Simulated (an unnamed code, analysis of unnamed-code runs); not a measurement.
# LiF (Fm-3m): V_F (F centre), q = 0

Wanted: the geometry of V_F (F centre) at charge 0 in LiF (Fm-3m), and the states that it brings. We take a cell of 54 host atoms with 1 F taken out.

Method: plane-wave PAW DFT, PBE; relaxation and single points of a defect supercell, in the unnamed code.

## Step 1: The structure

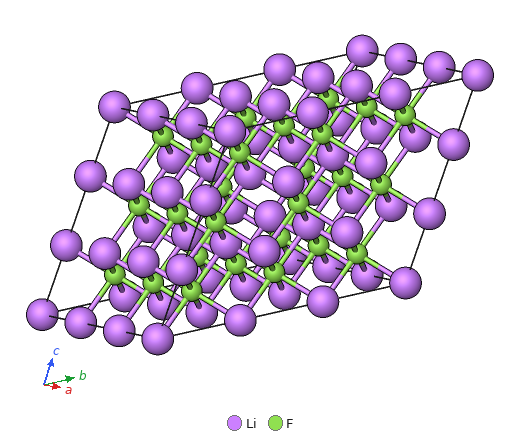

Start, viewed slightly off an axis; lithium purple, fluorine green. Bonds to atoms that aren't drawn are left out. Some periodic images of atoms are drawn too.

The cell holds 53 atoms: 27 Li and 26 F. Its edges and angles: a = 8.628 Å, b = 8.628 Å, c = 8.628 Å, α = 60.0°, β = 60.0°, γ = 60.0°. It derives from LiF (space group Fm-3m). Nearest the centre at fractional (0.500, 0.500, 0.500): Li28 at 2.03 Å, Li32 at 2.03 Å, Li44 at 2.03 Å, Li34 at 2.03 Å, Li50 at 2.03 Å, Li46 at 2.03 Å, F22 at 2.88 Å, F31 at 2.88 Å.

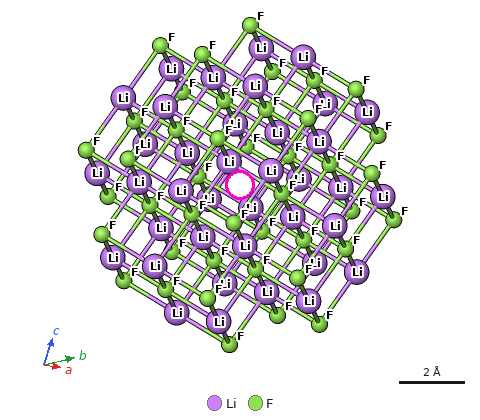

The atoms within 5 Å of the centre. A ring marks the centre wherever it is empty.

Structure file:

```xyz
53
Lattice="0.0000 6.1012 6.1012 6.1012 0.0000 6.1012 6.1012 6.1012 0.0000" Properties=species:S:1:pos:R:3 pbc="T T T"
Li    0.0000    0.0000    0.0000
F     2.0337    2.0337    2.0337
Li    2.0337    2.0337    0.0000
F     4.0675    4.0675    2.0337
Li    4.0675    4.0675    0.0000
F     6.1012    6.1012    2.0337
Li    2.0337    0.0000    2.0337
F     4.0675    2.0337    4.0675
Li    4.0675    2.0337    2.0337
F     6.1012    4.0675    4.0675
Li    6.1012    4.0675    2.0337
F     8.1350    6.1012    4.0675
Li    4.0675    0.0000    4.0675
F     6.1012    2.0337    6.1012
Li    6.1012    2.0337    4.0675
F     8.1350    4.0675    6.1012
Li    8.1350    4.0675    4.0675
F    10.1687    6.1012    6.1012
Li    0.0000    2.0337    2.0337
F     2.0337    4.0675    4.0675
Li    2.0337    4.0675    2.0337
F     4.0675    6.1012    4.0675
Li    4.0675    6.1012    2.0337
F     6.1012    8.1350    4.0675
Li    2.0337    2.0337    4.0675
F     4.0675    4.0675    6.1012
Li    4.0675    4.0675    4.0675
Li    6.1012    6.1012    4.0675
F     8.1350    8.1350    6.1012
Li    4.0675    2.0337    6.1012
F     6.1012    4.0675    8.1350
Li    6.1012    4.0675    6.1012
F     8.1350    6.1012    8.1350
Li    8.1350    6.1012    6.1012
F    10.1687    8.1350    8.1350
Li    0.0000    4.0675    4.0675
F     2.0337    6.1012    6.1012
Li    2.0337    6.1012    4.0675
F     4.0675    8.1350    6.1012
Li    4.0675    8.1350    4.0675
F     6.1012   10.1687    6.1012
Li    2.0337    4.0675    6.1012
F     4.0675    6.1012    8.1350
Li    4.0675    6.1012    6.1012
F     6.1012    8.1350    8.1350
Li    6.1012    8.1350    6.1012
F     8.1350   10.1687    8.1350
Li    4.0675    4.0675    8.1350
F     6.1012    6.1012   10.1687
Li    6.1012    6.1012    8.1350
F     8.1350    8.1350   10.1687
Li    8.1350    8.1350    8.1350
F    10.1687   10.1687   10.1687
```

Screening for the image-charge correction: ε∞ = 2.05, ε0 = 11.08, from a response run on this crystal (DFPT, PBE) at that run's own cell.

The cell's shortest repeat is 8.6 Å.

The run is spin-polarised, with the moment locked to 1 μB.

## Step 2: Relaxation, PBE

Random displacements of about 0.05 Å break the site symmetry at the start, so that the relaxation can reach a distorted minimum if there is one. Forces are taken at the zone centre alone. The electron count is odd, so at least one spin is unpaired; this run locks the moment at 1 μB.

q0_M1.relax_smeared/input.yaml

```yaml
crystal:
  lattice:
    - [0.0, 2.03374141, 2.03374141]
    - [2.03374141, 0.0, 2.03374141]
    - [2.03374141, 2.03374141, 0.0]
  atoms:
    - { symbol: Li, position: [0.0, 0.0, 0.0] }
    - { symbol: F, position: [0.5, 0.5, 0.5] }
  supercell: [3, 3, 3]
  defects: [{ vacancy: 27 }]
basis:
  ecutwfc: 420
  xc_grid: 2
hamiltonian:
  xc: pbe
kpoints:
  mp_grid: { grid: [1, 1, 1] }
magnetization:
  spin_polarized: true
  initial_magnetization: 1
  spin_locking: { lock_magnetization: hard }
scf:
  occupations: { method: fermi_dirac, width: 0.01 }
  max_iter: 80
output:
  forces: true
  charged_corrections: { epsilon: 2.05, static_epsilon: 11.08 }
relax:
  f_tol: 0.01
  max_steps: 80
  random_displacement: { amplitude: 0.05, seed: 7 }
checkpoint:
  write: "../q0_M1.relax_smeared.run"
  compress: false
  write_wavefunctions: true
  write_every: 100000
```

Run with:

```
$ dft run input.yaml --threads 4 --pin off --max-ram 7536MiB --backend cpu --events-out ev --progress --plain --runs-dir out
```

Numbers of over 12 decimals in the logs are rounded to 6 here.

The log of the run:

```text
[... repeated set-up lines and file paths are left out, and long positions are rounded to six places ...]
Engine: dft, x86_64-unknown-linux-gnu
Pseudopotentials: kind: paw
Pseudopotential: Li, paw, valence charge 3, recommended cutoff 420 eV (normal), Li.paw
Pseudopotential: F, paw, valence charge 7, recommended cutoff 420 eV (normal), F.paw
Functional definition: PBE
  parameter kappa = 0.804
  parameter beta = 0.066725
  exchange = pbe_x(kappa = kappa, mu = beta*pi^2/3)
  correlation = pbe_c(beta = beta)
Crystal: 53 atoms, lattice volume = 454.235 Å³
Basis set: ecut = 420 eV, 8801 PW (Γ), exchange–correlation on 120×120×120 points (8 copies of the dense FFT grid, shifted against one another)
Bands: 185, of which v1, the nominal top of the filled ones, is band 132 counted from 1 (131 counted from 0)
Symmetry: 1 space group operations
k-points: 1
Non-local potential: Li, projectors of the file, l = 0: 3, l = 1: 2, l = 2: 1
Non-local potential: F, projectors of the file, l = 0: 2, l = 1: 2, l = 2: 1
PAW form: soft (Blöchl's): semilocal exchange-correlation on the pseudo side does not see the compensation charge
PAW one-centre angular grid: Li, 110 points (default); XC on 64 Gauss nodes
PAW one-centre angular grid: F, 110 points (default); XC on 64 Gauss nodes
Initial density: superposition of atomic densities (chi_scale 0.1, normalization cell, long waves kept (reshape's long-wave potential 0.33 eV rms))
Starting moments: Σ|m| = 1 μB on 53 of 53 sites
Initial wavefunctions: pseudopotential atomic-orbital guess
Functional: x = pbe(κ = 0.804, μ = 0.219515), c = pbe(β = 0.066725)
SCF iter   1: F=—  HF=-26623.269554 eV  |F-HF|=—  |Δ(HF+E_count)|=         —  Δρ=3.08e-2 (↑2.84e-2 ↓3.08e-2)  dr2=9.44e0  dr2_m=9.67e-2  M=1.000 μB ∫|m|=1.025 μB  β_m=0.30  ethr=3.10e-3  ⟨swp⟩=6.0  Hψ=1596  notcnv=0  defer=26
preconditioner: auto → Resta (q_TF=auto, 2.491 Å⁻¹)  ε∞=2.8  [insulator: Δε(μ)=3.866 eV  Ē_g=18.918 eV  σ=0.010 eV  W_gap=1.00  n_scr=112 (ndim 8)  ℏωp=25.2 eV  f_vac=0.000  D(μ)=0.00/eV (n_scr^D=0)  ε∞_Penn≈2.8]
spin=Collinear: Resta preconditioning applied to the charge; magnetization (m = ρ↑ − ρ↓) channel mixes plain (no charge-response kernel on spin).
SCF iter   2: F=—  HF=-26623.112532 eV  |F-HF|=—  |Δ(HF+E_count)|=   1.57e-1  Δρ=2.16e-2 (↑1.95e-2 ↓2.16e-2)  dr2=4.54e0  dr2_m=5.26e-2  M=1.000 μB ∫|m|=1.022 μB  β_m=0.60  ethr=3.10e-3  ⟨swp⟩=2.0  Hψ=444  notcnv=0  defer=90
SCF iter   3: F=—  HF=-26623.398346 eV  |F-HF|=—  |Δ(HF+E_count)|=   2.86e-1  Δρ=6.11e-3 (↑6.11e-3 ↓6.04e-3)  dr2=4.40e-1  dr2_m=1.15e-3  M=1.000 μB ∫|m|=1.015 μB  β_m=0.60  ethr=1.73e-3  ⟨swp⟩=4.0  Hψ=572  notcnv=0  defer=90
SCF iter   4: F=—  HF=-26623.371592 eV  |F-HF|=—  |Δ(HF+E_count)|=   2.68e-2  Δρ=1.28e-3 (↑1.16e-3 ↓1.28e-3)  dr2=1.37e-2  dr2_m=2.23e-4  M=1.000 μB ∫|m|=1.014 μB  β_m=0.80  ethr=1.67e-4  ⟨swp⟩=3.0  Hψ=565  notcnv=0  defer=90
SCF iter   5: F=—  HF=-26623.410622 eV  |F-HF|=—  |Δ(HF+E_count)|=   3.90e-2  Δρ=3.44e-4 (↑3.35e-4 ↓3.44e-4)  dr2=1.33e-3  dr2_m=4.47e-6  M=1.000 μB ∫|m|=1.013 μB  β_m=0.75  ethr=5.22e-6  ⟨swp⟩=3.5  Hψ=561  notcnv=0  defer=90
SCF iter   6: F=—  HF=-26623.410863 eV  |F-HF|=—  |Δ(HF+E_count)|=   2.42e-4  Δρ=1.37e-4 (↑1.37e-4 ↓1.31e-4)  dr2=2.05e-4  dr2_m=5.54e-7  M=1.000 μB ∫|m|=1.013 μB  β_m=0.71  ethr=5.05e-7  ⟨swp⟩=2.5  Hψ=551  notcnv=0  defer=90
SCF iter   7: F=—  HF=-26623.410827 eV  |F-HF|=—  |Δ(HF+E_count)|=   3.62e-5  Δρ=2.19e-5 (↑2.19e-5 ↓1.87e-5)  dr2=7.27e-6  dr2_m=7.70e-8  M=1.000 μB ∫|m|=1.013 μB  β_m=0.85  ethr=7.81e-8  ⟨swp⟩=2.5  Hψ=458  notcnv=0  defer=90
SCF iter   8: F=-26623.410830 eV  HF=-26623.410830 eV  |F-HF|=2.41e-7  |Δ(HF+E_count)|=   2.81e-6  Δρ=6.75e-6 (↑6.75e-6 ↓6.62e-6)  dr2=6.53e-7  dr2_m=1.49e-9  M=1.000 μB ∫|m|=1.013 μB  ethr=9.51e-10  ⟨swp⟩=3.0  Hψ=895  notcnv=0
SCF 1 converged in 8 iterations: F = -26623.410830 eV  dr2 = 6.53e-7
  greatest PAW one-centre occupation: 1.000 electrons in one spin orbital (limit 2), on the Li atom at site 16 (counted from 0), in its partial waves of l = 0
relax step   1: F+E_penalty+E_count = -26623.41082953 eV  Δ(F+E_penalty+E_count) = +0.000e0 eV  max|allowed force component| = 3.578e-1 eV/Å  Δτ_max = 0.0000 Å  (8 SCF iters, dr2 threshold 2.50e-6 eV, accepted)
[... the SCF cycles and remarks between the steps are left out from here to the last step ...]
relax step   2: F+E_penalty+E_count = -26623.62196766 eV  Δ(F+E_penalty+E_count) = -2.111e-1 eV  max|allowed force component| = 1.783e-1 eV/Å  Δτ_max = 0.0456 Å  (6 SCF iters, dr2 threshold 8.00e-6 eV, accepted)
relax step   3: F+E_penalty+E_count = -26623.73140452 eV  Δ(F+E_penalty+E_count) = -1.094e-1 eV  max|allowed force component| = 5.935e-3 eV/Å  Δτ_max = 0.0531 Å  (6 SCF iters, dr2 threshold 1.99e-6 eV, accepted)
iter 1 solved again at ethr=3.63e-10 eV; its pass at ethr=3.10e-3 eV (dr2=9.55e-7 eV) is discarded
SCF iter   1: F=—  HF=-26623.731405 eV  |F-HF|=—  |Δ(HF+E_count)|=         —  Δρ=8.90e-6 (↑8.90e-6 ↓8.81e-6)  dr2=9.57e-7  dr2_m=1.62e-9  M=1.000 μB ∫|m|=1.013 μB  β_m=0.30  ethr=3.63e-10  ⟨swp⟩=1.0  Hψ=1032  notcnv=0  defer=90
SCF iter   2: F=—  HF=-26623.731405 eV  |F-HF|=—  |Δ(HF+E_count)|=   4.67e-8  Δρ=4.51e-6 (↑4.51e-6 ↓4.39e-6)  dr2=3.27e-7  dr2_m=1.07e-9  M=1.000 μB ∫|m|=1.013 μB  β_m=0.45  ethr=3.63e-10  ⟨swp⟩=2.5  Hψ=379  notcnv=0  defer=90
SCF iter   3: F=-26623.731405 eV  HF=-26623.731405 eV  |F-HF|=2.68e-8  |Δ(HF+E_count)|=   9.87e-8  Δρ=1.94e-6 (↑1.91e-6 ↓1.94e-6)  dr2=8.39e-8  dr2_m=2.40e-10  M=1.000 μB ∫|m|=1.013 μB  ethr=3.80e-11  ⟨swp⟩=2.0  Hψ=924  notcnv=0
SCF 4 converged in 3 iterations: F = -26623.731405 eV  dr2 = 8.39e-8
relax step   4: F+E_penalty+E_count = -26623.73140490 eV  Δ(F+E_penalty+E_count) = -3.802e-7 eV  max|allowed force component| = 5.918e-3 eV/Å  Δτ_max = 0.0000 Å  (3 SCF iters, accepted)
NSCF: frozen V_eff on 1 k-points
the band table was solved once a step of the walk had ended and its energy, with any forces and stress, was formed, with the checks that follow a solve (1753 applications of the Hamiltonian). They found nothing against the state; [...]
SCF converged after 3 iterations
Magnetization: 1.0000 μB (132.0000 up, 131.0000 down)
Absolute magnetization: 1.0137 μB (∫|ρ↑−ρ↓|, with the PAW one-centre terms)
Spin contamination: 0.0006 ħ² per cell (⟨S²⟩ above its minimum at these occupations)
Per-site moments (μB) at R_I (Å): [(1.5680571299060975e-5, 0.837283), (0.000120663, 0.837813), (0.000630773, 0.834425), [... 50 left out ...]
Free energy (F): -26623.731405 eV
Harris-Foulkes:  -26623.731405 eV  (|F-HF|=2.68e-8)
Internal energy: -26623.731405 eV  (E = F + TS)
E sigma→0 (E₀):  -26623.731405 eV
Fermi energy:    7.111850 (↑ 8.022624, ↓ 4.237978) eV
--- Per-component energies (eV) ---
  E_band       = -3233.254655
  E_kinetic    = 6011.494983
  E_local      = -17567.288568  (includes V_loc(G=0)·N_el)
  E_nonlocal   = 1015.218412
  E_hartree    = 6224.228412
  E_xc         = -2396.401429
  E_vxc        = -3073.802591  (∫ρ·V_xc dr)
  E_paw        = -5786.900183  (= ΣΔE_a)
  E_vpaw       = -2067.392807  (= ΣTr[D̂ρ^β])
  E_aug_tail   = 0.058154  (compensation charges beyond the density's cutoff)
  E_ewald      = -14124.141187
  E_smearing   = -0.000000  (= −TS)
  E_closure    = -0.000000  (closes the sum)
  Σ components = -26623.731405   (vs F -26623.731405, Δ=0.00e0)
--- Forces (eV/Å), atoms counted from 1 ---
  atom   1  Li    -0.00083447     0.00211447     0.00313965
  atom   2  F     -0.00071654    -0.00104562     0.00129339
  [... 25 atoms left out ...]
  atom  28  Li    -0.00222449     0.00177794    -0.00372278
  [... 2 atoms left out ...]
  atom  31  F      0.00329921     0.00314850     0.00108228
  atom  32  Li    -0.00480854    -0.00298621    -0.00005303
  [... 1 atom left out ...]
  atom  34  Li    -0.00035293     0.00187389     0.00183947
  [... 4 atoms left out ...]
  atom  39  F      0.00532267    -0.00178043     0.00308844
  [... 3 atoms left out ...]
  atom  43  F      0.00333375    -0.00052321    -0.00084204
  atom  44  Li    -0.00009930     0.00113218     0.00080080
  atom  45  F     -0.00067171    -0.00119757    -0.00021318
  atom  46  Li     0.00097469     0.00364433     0.00066790
  [... 3 atoms left out ...]
  atom  50  Li    -0.00144494    -0.00037054     0.00510559
  [... 3 atoms left out ...]
  max |Σ_I F_I| component: 5.38e-5 eV/Å
--- Band table (eV) ---
  k-point 0 ↑: bands = ["-40.3780", "-40.3544", "-40.3389", "-40.3387", [... 177 left out ...] "17.9642", "17.9647", "17.9656", "18.4961"]
  k-point 0 ↓: bands = ["-40.3767", "-40.3529", "-40.3376", "-40.3374", [... 177 left out ...] "18.0830", "18.0837", "18.0849", "18.6747"]
--- Relaxed structure (4 steps of the walk, 4 accepted, 0 SCFs on fresh bases) ---
  F+E_penalty+E_count = -26623.73140490 eV   max|allowed force component| = 5.918e-3 eV/Å
  atoms:
    - { symbol: Li, position: [-0.001102, 0.000575, 4.7275381965616306e-5] }
    - { symbol: F, position: [0.165523, 0.167074, 0.166738] }
    [... 25 atoms left out ...]
    - { symbol: Li, position: [0.327911, 0.329892, 0.671078] }
    [... 2 atoms left out ...]
    - { symbol: F, position: [0.499008, 0.834774, 0.165818] }
    - { symbol: Li, position: [0.327849, 0.671759, 0.329375] }
    [... 1 atom left out ...]
    - { symbol: Li, position: [0.327856, 0.671724, 0.671197] }
    [... 4 atoms left out ...]
    - { symbol: F, position: [0.833295, 0.166132, 0.500094] }
    [... 3 atoms left out ...]
    - { symbol: F, position: [0.833337, 0.500485, 0.165833] }
    - { symbol: Li, position: [0.669998, 0.329632, 0.329021] }
    - { symbol: F, position: [0.833190, 0.500612, 0.500121] }
    - { symbol: Li, position: [0.669920, 0.329640, 0.670986] }
    [... 3 atoms left out ...]
    - { symbol: Li, position: [0.669860, 0.671519, 0.329315] }
    [... 3 atoms left out ...]
```

It took 8.7 s on 4 threads of AMD EPYC 9R14 (Zen 4), shared host; peak memory 0.89 GiB; 32 s of CPU time.

Step by step:

```
step  energy less that of the first step (eV)  largest force component (eV/Å)
   1                                   0.0000                          0.3578
   2                                  -0.2111                          0.1783
   3                                  -0.3206                          0.0059
   4                                  -0.3206                          0.0059
```

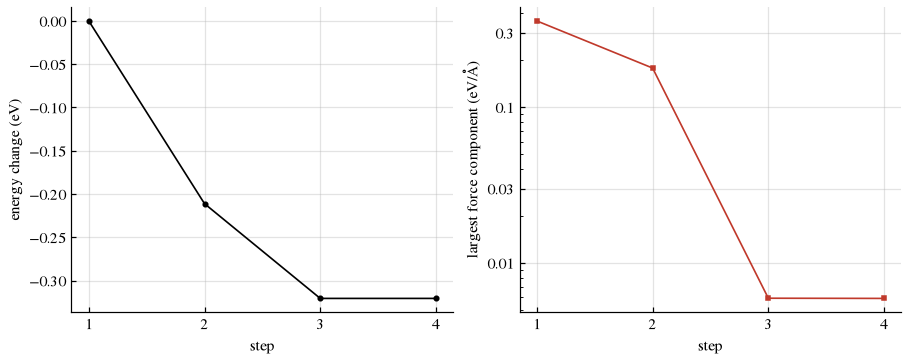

Energy and largest force along the relaxation.

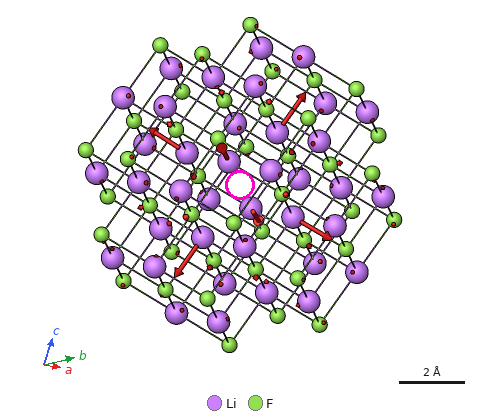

Displacements in the relaxation from the typed sites near the centre, exaggerated, the mean shift taken out; the longest in the cell stands for 0.05 Å. A ring marks the centre wherever it is empty.

The atoms that moved most (Å, from the sites as typed, ahead of the random displacement, the mean shift of all atoms taken out):

```csv
atom,dx,dy,dz,length
Li34,0.054,0.000,0.000,0.054
Li44,-0.053,0.000,0.000,0.053
Li32,0.002,-0.052,0.000,0.052
Li28,0.001,-0.001,-0.052,0.052
Li46,-0.001,0.052,0.000,0.052
Li50,0.001,0.001,0.051,0.051
F39,-0.007,0.006,-0.001,0.009
F24,0.000,0.006,-0.006,0.009
```

The largest force component ends at 0.0059 eV/Å, within the tolerance of 0.01 eV/Å. The energy fell by 0.32 eV, counted from the randomly displaced start.

The atoms nearest to the centre after the run:

| atom | distance (Å) |
| --- | --- |
| Li46 | 2.080 |
| Li44 | 2.083 |
| Li50 | 2.083 |
| Li28 | 2.088 |
| Li32 | 2.091 |
| Li34 | 2.092 |
| F45 | 2.878 |
| F39 | 2.878 |
| F43 | 2.880 |
| F24 | 2.883 |
| F22 | 2.883 |
| F29 | 2.884 |
| F26 | 2.885 |
| F31 | 2.886 |
| F33 | 2.886 |
| F12 | 2.889 |

[end of part 1 of 2]

[Logs are printed without paths, hosts, clocks, repeated set-up lines and the standing remarks that a program may print on its own settings, such as how far it seeks lower states.]

[Hosts, paths, dates, database ids (printed as entryN), source tags and the programs' standing remarks are cut or masked in the printed files.]

[A defect's name tells the site on which it was built; relaxed atoms can leave that site.]

[For some hosts the program warned that the k-mesh of the response run may be too coarse for force constants and the static dielectric constant; such warnings are not shown here.]
